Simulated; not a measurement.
# ClFGeH7NSi2: one molecule under many settings

Aim: run ClFGeH7NSi2 under a spread of inputs, and see what each costs and gives.

Computed with an electronic-structure code, Gaussian basis. Level: the settings change from run to run.

## 1. The geometry

An earlier PBE0-D4 in a triple-zeta def2 set relaxation fixed the geometry.

SMILES `[F][GeH]([Cl])[N]([SiH3])[SiH3]`, 13 atoms, charge 0, spin multiplicity 1.

Atoms are counted from 1 here; the program's logs count them from 0.

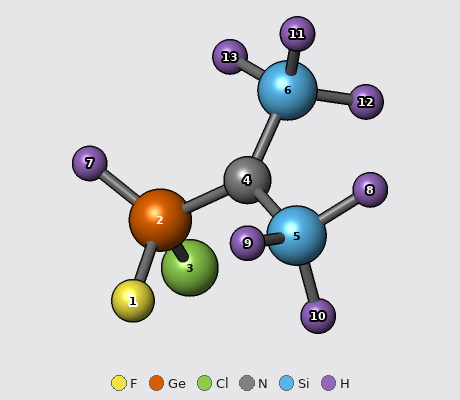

The geometry (fluorine yellow, germanium orange, chlorine green, nitrogen grey, silicon blue, hydrogen purple); atoms are numbered from 1 in the order of the file.

## 2. B3LYP5/STO-3G

in.yaml reads:

```yaml
crystal:
  periodic: [false, false, false]
  atoms:
    - {symbol: F, position_ang: [2.063480, 0.671243, 1.707920]}
    - {symbol: Ge, position_ang: [1.488615, 0.936637, 0.098314]}
    - {symbol: Cl, position_ang: [0.971994, 3.005379, -0.008787]}
    - {symbol: N, position_ang: [0.022747, -0.117564, -0.026789]}
    - {symbol: Si, position_ang: [-0.697722, -0.805993, 1.407965]}
    - {symbol: Si, position_ang: [-0.758572, -0.298383, -1.569991]}
    - {symbol: H, position_ang: [2.608270, 0.641093, -0.893597]}
    - {symbol: H, position_ang: [-1.965256, -1.435388, 0.948921]}
    - {symbol: H, position_ang: [0.174162, -1.841920, 2.012868]}
    - {symbol: H, position_ang: [-0.997322, 0.238688, 2.417127]}
    - {symbol: H, position_ang: [-0.939188, -1.735040, -1.899242]}
    - {symbol: H, position_ang: [-2.083977, 0.369822, -1.600959]}
    - {symbol: H, position_ang: [0.133268, 0.336527, -2.579050]}
basis:
  gaussian: {orbitals: STO-3G}
hamiltonian: {xc: {name: B3LYP5}}
output: {forces: true}
```

Launch:

```console
$ dft run in.yaml --threads 2 --pin off --events-out ev --progress --plain --max-ram 32768MiB --backend cpu
```

The log of the run, shortened:

```text
Functional definition: B3LYP5
  name "B3LYP5"
  cite "Stephens, Devlin, Chabalowski & Frisch, J. Phys. Chem. 98, 11623 (1994) doi:10.1021/j100096a001"
  cite "Becke, Phys. Rev. A 38, 3098 (1988) doi:10.1103/PhysRevA.38.3098"
  cite "Lee, Yang & Parr, Phys. Rev. B 37, 785 (1988) doi:10.1103/PhysRevB.37.785"
  cite "Vosko, Wilk & Nusair, Can. J. Phys. 58, 1200 (1980) doi:10.1139/p80-159"
[...]
717 factors; integrals over basis functions are off by at most 3.3e-5 eV
[...]
mean field -88079.37141726 eV, -3236.8571972419 hartree, gradient 2.2e-5 eV, S^2 0.000000; 0 other end points of the search recorded, 0 dependent functions left out
[...]
reference -88079.37163940 eV, -3236.8572054055 hartree; 50, 50 occupied and 12, 12 virtual orbitals, 717 factors
Total energy: -88079.37163940 eV, -3236.8572054055 hartree
Atom 0 at     2.063480     0.671243     1.707920 Å, force    -0.360894     0.196405    -0.866529 eV/Å
Atom 1 at     1.488615     0.936637     0.098314 Å, force     0.107201    -2.898244    -0.025783 eV/Å
Atom 2 at     0.971994     3.005379    -0.008787 Å, force    -0.162230     0.833663    -0.091657 eV/Å
Atom 3 at     0.022747    -0.117564    -0.026789 Å, force     2.299963     1.647484     0.208670 eV/Å
Atom 4 at    -0.697722    -0.805993     1.407965 Å, force    -0.812999    -0.500801     0.692167 eV/Å
Atom 5 at    -0.758572    -0.298383    -1.569991 Å, force    -0.343623    -0.051399    -1.383484 eV/Å
Atom 6 at     2.608270     0.641093    -0.893597 Å, force    -1.344333     0.507104     1.011724 eV/Å
Atom 7 at    -1.965256    -1.435388     0.948921 Å, force     0.817863     0.358712     0.457947 eV/Å
Atom 8 at     0.174162    -1.841920     2.012868 Å, force    -0.470829     0.591254    -0.273483 eV/Å
Atom 9 at    -0.997322     0.238688     2.417127 Å, force     0.195642    -0.628710    -0.491808 eV/Å
Atom 10 at    -0.939188    -1.735040    -1.899242 Å, force     0.040655     0.829643     0.169410 eV/Å
Atom 11 at    -2.083977     0.369822    -1.600959 Å, force     0.714601    -0.416301    -0.004098 eV/Å
Atom 12 at     0.133268     0.336527    -2.579050 Å, force    -0.681017    -0.468811     0.596924 eV/Å
Dipole moment:     0.007242    -0.567625    -0.109132 e Å
```

It took 3.7 s on 2 threads of AMD EPYC 7R13, shared host; peak memory 0.66 GiB.

Largest force 2.900 eV/Å, dipole 2.78 D.

## 3. BHLYP/def2-mTZVPP

Options: multiplicity 3, D3(BJ) dispersion.

in.yaml, as its differences from that of step 2:

```diff
@@ -17,4 +17,4 @@
 basis:
-  gaussian: {orbitals: STO-3G}
-hamiltonian: {xc: {name: B3LYP5}}
-output: {forces: true}
+  gaussian: {orbitals: def2-mTZVPP}
+magnetization: {spin_polarized: true, initial_magnetization: 2}
+hamiltonian: {xc: {name: BHLYP}, dispersion: d3bj}
```

The command is unchanged.

The log of the run:

```text
Functional definition: BHLYP
  name "BHLYP"
  cite "Becke, J. Chem. Phys. 98, 1372 (1993) doi:10.1063/1.464304"
  cite "Becke, Phys. Rev. A 38, 3098 (1988) doi:10.1103/PhysRevA.38.3098"
  cite "Lee, Yang & Parr, Phys. Rev. B 37, 785 (1988) doi:10.1103/PhysRevB.37.785"
  parameter a = 0.5
  exchange = (1 - a)*b88_x + a*exact_x
  correlation = lyp_c
1842 factors; integrals over basis functions are off by at most 1.6e-3 eV
mean field evaluation 1: about -89105.9859 eV, gradient 4.5e1 eV
mean field evaluation 2: about -89095.3558 eV, gradient 6.6e1 eV
mean field evaluation 4: about -89114.2244 eV, gradient 5.8e0 eV
mean field evaluation 8: about -89114.5546 eV, gradient 4.6e-1 eV
mean field evaluation 16: about -89114.5620 eV, gradient 7.4e-3 eV
mean field evaluation 32: about -89113.9450 eV, gradient 3.3e0 eV
mean field -89114.56203054 eV, -3274.8997506028 hartree, gradient 4.4e-5 eV, S^2 2.009860; 4 other end points of the search recorded, 0 dependent functions left out
reference -89114.56226051 eV, -3274.8997590538 hartree; 51, 49 occupied and 149, 151 virtual orbitals, 1842 factors
Total energy: -89115.19610872 eV, -3274.9230525459 hartree
```

Run time: 42 s. Hardware: 2 threads of AMD EPYC 7R13, shared host; peak memory 0.91 GiB.

⟨S²⟩ 2.010.

## 4. BHLYP/ANO-RCC-VTZP

This run has charge -1, multiplicity 2, D4 dispersion.

in.yaml, as its differences from that of step 3:

```diff
@@ -17,4 +17,6 @@
 basis:
-  gaussian: {orbitals: def2-mTZVPP}
-magnetization: {spin_polarized: true, initial_magnetization: 2}
-hamiltonian: {xc: {name: BHLYP}, dispersion: d3bj}
+  gaussian: {orbitals: ANO-RCC-VTZP}
+total_charge: -1
+magnetization: {spin_polarized: true, initial_magnetization: 1}
+hamiltonian: {xc: {name: BHLYP}, dispersion: d4}
+output: {forces: true}
```

Launch:

```console
$ dft run in.yaml --threads 2 --pin off --events-out ev --progress --plain --max-ram 32768MiB --backend cuda --devices 0, --max-vram 18GiB
```

The log of the run, shortened:

```text
Functional definition: BHLYP
  name "BHLYP"
  cite "Becke, J. Chem. Phys. 98, 1372 (1993) doi:10.1063/1.464304"
  cite "Becke, Phys. Rev. A 38, 3098 (1988) doi:10.1103/PhysRevA.38.3098"
  cite "Lee, Yang & Parr, Phys. Rev. B 37, 785 (1988) doi:10.1103/PhysRevB.37.785"
[...]
2681 factors; their error is unknown
[...]
mean field -89789.00057214 eV, -3299.6849098557 hartree, gradient 1.3e-5 eV, S^2 0.750753; 7 other end points of the search recorded, 0 dependent functions left out
[...]
reference -89789.00076885 eV, -3299.6849170847 hartree; 51, 50 occupied and 252, 253 virtual orbitals, 2681 factors
Total energy: -89789.64253646 eV, -3299.7085016093 hartree
Relativity: scalar
Atom 0 at     2.063480     0.671243     1.707920 Å, force     0.052713    -0.038572     0.424994 eV/Å
Atom 1 at     1.488615     0.936637     0.098314 Å, force     0.314001    -0.734222    -0.582938 eV/Å
[...]
Atom 3 at     0.022747    -0.117564    -0.026789 Å, force    -0.626328    -0.344534     0.438182 eV/Å
Atom 4 at    -0.697722    -0.805993     1.407965 Å, force     0.083615     0.005681    -0.452015 eV/Å
Atom 5 at    -0.758572    -0.298383    -1.569991 Å, force     0.309217    -0.050227     0.011151 eV/Å
Atom 6 at     2.608270     0.641093    -0.893597 Å, force     0.449158    -0.221105    -0.217713 eV/Å
Atom 7 at    -1.965256    -1.435388     0.948921 Å, force     0.091381     0.038548     0.200088 eV/Å
Atom 8 at     0.174162    -1.841920     2.012868 Å, force    -0.163353     0.114060     0.014085 eV/Å
Atom 9 at    -0.997322     0.238688     2.417127 Å, force     0.017561    -0.176784    -0.074916 eV/Å
Atom 10 at    -0.939188    -1.735040    -1.899242 Å, force    -0.028599     0.185272     0.006401 eV/Å
Atom 11 at    -2.083977     0.369822    -1.600959 Å, force     0.042252    -0.054659    -0.040105 eV/Å
Atom 12 at     0.133268     0.336527    -2.579050 Å, force    -0.196221    -0.105325     0.143303 eV/Å
Dipole moment:    -0.243943     0.676163     0.777537 e Å
```

Run time: 38 s. Hardware: 1 × H100 (card shared with other runs) with 2 threads of AMD EPYC 7R13, shared host; peak host memory 1.3 GiB.

Largest force 1.430 eV/Å, ⟨S²⟩ 0.751.

## 5. PBE0-DH/aug-cc-pVTZ

in.yaml, as its differences from that of step 4:

```diff
@@ -17,6 +17,4 @@
 basis:
-  gaussian: {orbitals: ANO-RCC-VTZP}
-total_charge: -1
-magnetization: {spin_polarized: true, initial_magnetization: 1}
-hamiltonian: {xc: {name: BHLYP}, dispersion: d4}
+  gaussian: {orbitals: aug-cc-pVTZ}
+hamiltonian: {xc: {name: PBE0-DH}}
 output: {forces: true}
```

Launched as before.

The log of the run, shortened:

```text
Functional definition: PBE0-DH
  name "PBE0-DH"
  cite "Brémond & Adamo, J. Chem. Phys. 135, 024106 (2011) doi:10.1063/1.3604569"
  cite "Perdew, Burke & Ernzerhof, Phys. Rev. Lett. 77, 3865 (1996) doi:10.1103/PhysRevLett.77.3865"
[...]
2632 factors; integrals over basis functions are off by at most 1.3e-3 eV
[...]
mean field -89093.54440893 eV, -3274.1273672546 hartree, gradient 3.1e-6 eV, S^2 0.000000; 0 other end points of the search recorded, 0 dependent functions left out
26 core orbitals not correlated: weight in the atoms' cores, before any rotation towards them, 1.000 or more for the frozen orbitals, at most 0.000 for the correlated occupied ones
reference -89093.54444937 eV, -3274.1273687410 hartree; 24, 24 occupied and 412, 412 virtual orbitals, 2632 factors
second order -37.76353983 eV of doubles, -0.00000000 eV of singles
[...]
Atom 3 at     0.022747    -0.117564    -0.026789 Å, force     0.263960     0.194235     0.032591 eV/Å
Atom 4 at    -0.697722    -0.805993     1.407965 Å, force    -0.040919    -0.043136     0.069367 eV/Å
Atom 5 at    -0.758572    -0.298383    -1.569991 Å, force    -0.030775    -0.014562    -0.085930 eV/Å
Atom 6 at     2.608270     0.641093    -0.893597 Å, force    -0.118143     0.040920     0.108195 eV/Å
Atom 7 at    -1.965256    -1.435388     0.948921 Å, force     0.041784     0.020779     0.015291 eV/Å
Atom 8 at     0.174162    -1.841920     2.012868 Å, force    -0.029516     0.037574    -0.019447 eV/Å
Atom 9 at    -0.997322     0.238688     2.417127 Å, force     0.014164    -0.036585    -0.032979 eV/Å
Atom 10 at    -0.939188    -1.735040    -1.899242 Å, force     0.003142     0.050451     0.012343 eV/Å
Atom 11 at    -2.083977     0.369822    -1.600959 Å, force     0.042691    -0.024676     0.001478 eV/Å
Atom 12 at     0.133268     0.336527    -2.579050 Å, force    -0.029600    -0.020200     0.032390 eV/Å
Dipole moment:    -0.061327    -0.266245    -0.335618 e Å
```

Wall time 35 s (1 × H100 (card shared with other runs) with 2 threads of AMD EPYC 7R13, shared host); peak host memory 3.5 GiB.

Largest force 0.348 eV/Å, dipole 2.08 D.

## 6. SPW92/6-31G

Set apart from the defaults: coordinates scaled by 0.92, the search for lower states set to full.

in.yaml reads:

```yaml
crystal:
  periodic: [false, false, false]
  atoms:
    - {symbol: F, position_ang: [1.898401, 0.617544, 1.571287]}
    - {symbol: Ge, position_ang: [1.369526, 0.861706, 0.090448]}
    - {symbol: Cl, position_ang: [0.894235, 2.764948, -0.008084]}
    - {symbol: N, position_ang: [0.020927, -0.108159, -0.024646]}
    - {symbol: Si, position_ang: [-0.641905, -0.741514, 1.295328]}
    - {symbol: Si, position_ang: [-0.697886, -0.274512, -1.444391]}
    - {symbol: H, position_ang: [2.399608, 0.589806, -0.822110]}
    - {symbol: H, position_ang: [-1.808036, -1.320557, 0.873008]}
    - {symbol: H, position_ang: [0.160229, -1.694566, 1.851839]}
    - {symbol: H, position_ang: [-0.917536, 0.219593, 2.223757]}
    - {symbol: H, position_ang: [-0.864053, -1.596237, -1.747302]}
    - {symbol: H, position_ang: [-1.917258, 0.340237, -1.472883]}
    - {symbol: H, position_ang: [0.122606, 0.309605, -2.372726]}
basis:
  gaussian: {orbitals: 6-31G}
hamiltonian: {xc: {name: SPW92}}
scf: {lower_state_search: full}
output: {forces: true}
```

Launch:

```console
$ dft run in.yaml --threads 2 --pin off --events-out ev --progress --plain --max-ram 32768MiB --backend cpu
```

The log of the run, shortened:

```text
Functional definition: SPW92
  name "SPW92"
  cite "Dirac, Proc. Camb. Phil. Soc. 26, 376 (1930) doi:10.1017/S0305004100016108"
  cite "Slater, Phys. Rev. 81, 385 (1951) doi:10.1103/PhysRev.81.385"
  cite "Perdew & Wang, Phys. Rev. B 45, 13244 (1992) doi:10.1103/PhysRevB.45.13244"
[...]
1468 factors; their error is unknown
[...]
mean field -88881.11571935 eV, -3266.3207569020 hartree, gradient 3.2e-5 eV, S^2 0.000000; 0 other end points of the search recorded, 0 dependent functions left out
[...]
reference -88881.11576447 eV, -3266.3207585603 hartree; 50, 50 occupied and 50, 50 virtual orbitals, 1468 factors
Total energy: -88881.11576447 eV, -3266.3207585603 hartree
Atom 0 at     1.898401     0.617544     1.571287 Å, force     2.485590    -1.189468     6.858435 eV/Å
Atom 1 at     1.369526     0.861706     0.090448 Å, force     1.097917    -1.264947    -4.081094 eV/Å
[...]
Atom 3 at     0.020927    -0.108159    -0.024646 Å, force     1.688191     0.699597     0.196643 eV/Å
Atom 4 at    -0.641905    -0.741514     1.295328 Å, force    -1.054785    -1.284949     2.700657 eV/Å
Atom 5 at    -0.697886    -0.274512    -1.444391 Å, force    -1.494966    -0.523728    -2.883231 eV/Å
Atom 6 at     2.399608     0.589806    -0.822110 Å, force     2.137837    -0.584553    -1.971388 eV/Å
Atom 7 at    -1.808036    -1.320557     0.873008 Å, force    -2.934715    -1.471584    -0.910744 eV/Å
Atom 8 at     0.160229    -1.694566     1.851839 Å, force     1.938376    -2.451345     1.507933 eV/Å
Atom 9 at    -0.917536     0.219593     2.223757 Å, force    -0.756035     2.376457     2.427419 eV/Å
Atom 10 at    -0.864053    -1.596237    -1.747302 Å, force    -0.471172    -3.302427    -0.890113 eV/Å
Atom 11 at    -1.917258     0.340237    -1.472883 Å, force    -3.095078     1.542819    -0.171495 eV/Å
Atom 12 at     0.122606     0.309605    -2.372726 Å, force     1.947567     1.423039    -2.416576 eV/Å
Dipole moment:    -0.093842    -0.337738    -0.331177 e Å
```

It took 3.6 s on 2 threads of AMD EPYC 7R13, shared host; peak memory 0.66 GiB.

Largest force 7.391 eV/Å, dipole 2.32 D.

## 7. r2SCAN50/aug-pcseg-2

Options: charge +1, multiplicity 2.

in.yaml reads:

```yaml
crystal:
  periodic: [false, false, false]
  atoms:
    - {symbol: F, position_ang: [2.063480, 0.671243, 1.707920]}
    - {symbol: Ge, position_ang: [1.488615, 0.936637, 0.098314]}
    - {symbol: Cl, position_ang: [0.971994, 3.005379, -0.008787]}
    - {symbol: N, position_ang: [0.022747, -0.117564, -0.026789]}
    - {symbol: Si, position_ang: [-0.697722, -0.805993, 1.407965]}
    - {symbol: Si, position_ang: [-0.758572, -0.298383, -1.569991]}
    - {symbol: H, position_ang: [2.608270, 0.641093, -0.893597]}
    - {symbol: H, position_ang: [-1.965256, -1.435388, 0.948921]}
    - {symbol: H, position_ang: [0.174162, -1.841920, 2.012868]}
    - {symbol: H, position_ang: [-0.997322, 0.238688, 2.417127]}
    - {symbol: H, position_ang: [-0.939188, -1.735040, -1.899242]}
    - {symbol: H, position_ang: [-2.083977, 0.369822, -1.600959]}
    - {symbol: H, position_ang: [0.133268, 0.336527, -2.579050]}
basis:
  gaussian: {orbitals: aug-pcseg-2}
total_charge: 1
magnetization: {spin_polarized: true, initial_magnetization: 1}
hamiltonian: {xc: {name: r2SCAN50}}
output: {forces: true}
```

Launch:

```console
$ dft run in.yaml --threads 2 --pin off --events-out ev --progress --plain --max-ram 32768MiB --backend cuda --devices 0, --max-vram 18GiB
```

The log of the run, shortened:

```text
Functional definition: r2SCAN50
  name "r2SCAN50"
  cite "Bursch, Neugebauer, Ehlert & Grimme, J. Chem. Phys. 156, 134105 (2022) doi:10.1063/5.0086040"
  cite "Furness, Kaplan, Ning, Perdew & Sun, J. Phys. Chem. Lett. 11, 8208 (2020) doi:10.1021/acs.jpclett.0c02405"
  cite "Furness, Kaplan, Ning, Perdew & Sun, J. Phys. Chem. Lett. 11, 9248 (2020) doi:10.1021/acs.jpclett.0c03077"
  parent r2scan
[...]
2463 factors; their error is unknown
[...]
mean field -89107.61245673 eV, -3274.6443584758 hartree, gradient 3.9e-5 eV, S^2 0.765447; 0 other end points of the search recorded, 0 dependent functions left out
[...]
reference -89107.61247442 eV, -3274.6443591259 hartree; 50, 49 occupied and 412, 413 virtual orbitals, 2463 factors
Total energy: -89107.61247442 eV, -3274.6443591259 hartree
Atom 0 at     2.063480     0.671243     1.707920 Å, force    -0.848769    -0.095981    -1.235882 eV/Å
[...]
Atom 3 at     0.022747    -0.117564    -0.026789 Å, force    -0.490082    -0.132280     0.361186 eV/Å
Atom 4 at    -0.697722    -0.805993     1.407965 Å, force    -1.574293    -1.294712     1.847669 eV/Å
Atom 5 at    -0.758572    -0.298383    -1.569991 Å, force    -0.759856    -0.144738    -2.731792 eV/Å
Atom 6 at     2.608270     0.641093    -0.893597 Å, force    -0.467410    -0.254433     0.153744 eV/Å
Atom 7 at    -1.965256    -1.435388     0.948921 Å, force     0.393217     0.233694    -0.114098 eV/Å
Atom 8 at     0.174162    -1.841920     2.012868 Å, force     0.218344     0.291083    -0.393411 eV/Å
Atom 9 at    -0.997322     0.238688     2.417127 Å, force     0.323166     0.150838    -0.430982 eV/Å
Atom 10 at    -0.939188    -1.735040    -1.899242 Å, force     0.166319     0.158069     0.484568 eV/Å
Atom 11 at    -2.083977     0.369822    -1.600959 Å, force     0.254253    -0.025231     0.511824 eV/Å
Atom 12 at     0.133268     0.336527    -2.579050 Å, force    -0.085553    -0.099560     0.479156 eV/Å
Dipole moment:    -0.721258    -0.859339    -0.503563 e Å
```

Wall time 37 s (1 × H100 (card shared with other runs) with 2 threads of AMD EPYC 7R13, shared host); peak host memory 1.2 GiB.

Largest force 4.027 eV/Å, ⟨S²⟩ 0.765.

## 8. SPW92/aug-pcseg-2

This run has atoms shaken by 0.03 Å.

in.yaml reads:

```yaml
crystal:
  periodic: [false, false, false]
  atoms:
    - {symbol: F, position_ang: [2.057074, 0.734156, 1.703448]}
    - {symbol: Ge, position_ang: [1.484152, 0.955218, 0.089125]}
    - {symbol: Cl, position_ang: [1.000056, 2.995745, -0.024503]}
    - {symbol: N, position_ang: [-0.022123, -0.132402, -0.005826]}
    - {symbol: Si, position_ang: [-0.714163, -0.807984, 1.372719]}
    - {symbol: Si, position_ang: [-0.766011, -0.337293, -1.551676]}
    - {symbol: H, position_ang: [2.598507, 0.643499, -0.883013]}
    - {symbol: H, position_ang: [-1.969590, -1.415716, 0.924761]}
    - {symbol: H, position_ang: [0.185014, -1.896420, 1.975979]}
    - {symbol: H, position_ang: [-0.975741, 0.235157, 2.440397]}
    - {symbol: H, position_ang: [-0.948868, -1.757730, -1.869664]}
    - {symbol: H, position_ang: [-2.099840, 0.355174, -1.624381]}
    - {symbol: H, position_ang: [0.102924, 0.294186, -2.606542]}
basis:
  gaussian: {orbitals: aug-pcseg-2}
hamiltonian: {xc: {name: SPW92}}
output: {forces: true}
```

The command is unchanged.

The log of the run, shortened:

```text
Functional definition: SPW92
  name "SPW92"
  cite "Dirac, Proc. Camb. Phil. Soc. 26, 376 (1930) doi:10.1017/S0305004100016108"
  cite "Slater, Phys. Rev. 81, 385 (1951) doi:10.1103/PhysRev.81.385"
  cite "Perdew & Wang, Phys. Rev. B 45, 13244 (1992) doi:10.1103/PhysRevB.45.13244"
[...]
2230 factors; their error is unknown
[...]
mean field -88905.50151783 eV, -3267.2169184670 hartree, gradient 7.5e-5 eV, S^2 0.000000; 0 other end points of the search recorded, 0 dependent functions left out
[...]
reference -88905.50160579 eV, -3267.2169216993 hartree; 50, 50 occupied and 412, 412 virtual orbitals, 2230 factors
Total energy: -88905.50160579 eV, -3267.2169216993 hartree
Atom 0 at     2.057074     0.734156     1.703448 Å, force    -0.054506    -0.095211    -0.007411 eV/Å
Atom 1 at     1.484152     0.955218     0.089125 Å, force    -0.885002    -0.850794     0.253517 eV/Å
[...]
Atom 3 at    -0.022123    -0.132402    -0.005826 Å, force     1.536913     1.237966    -1.137655 eV/Å
Atom 4 at    -0.714163    -0.807984     1.372719 Å, force     0.395745    -0.505062     1.864956 eV/Å
Atom 5 at    -0.766011    -0.337293    -1.551676 Å, force    -0.232440     0.627719    -0.226929 eV/Å
Atom 6 at     2.598507     0.643499    -0.883013 Å, force     0.182345    -0.131657    -0.230919 eV/Å
Atom 7 at    -1.969590    -1.415716     0.924761 Å, force    -0.529648    -0.232302    -0.175536 eV/Å
Atom 8 at     0.185014    -1.896420     1.975979 Å, force    -0.383554     0.407738    -0.205546 eV/Å
Atom 9 at    -0.975741     0.235157     2.440397 Å, force     0.011648    -0.234975    -0.233983 eV/Å
Atom 10 at    -0.948868    -1.757730    -1.869664 Å, force    -0.049038    -0.490340    -0.063425 eV/Å
Atom 11 at    -2.099840     0.355174    -1.624381 Å, force     0.101048    -0.100736     0.054779 eV/Å
Atom 12 at     0.102924     0.294186    -2.606542 Å, force     0.080791    -0.035919     0.170787 eV/Å
Dipole moment:    -0.003543    -0.180559    -0.369222 e Å
```

Wall time 22 s (1 × H100 (card shared with other runs) with 2 threads of AMD EPYC 7R13, shared host); peak host memory 0.92 GiB.

Largest force 2.278 eV/Å, dipole 1.97 D.

(Continued in part 2 of 2.)
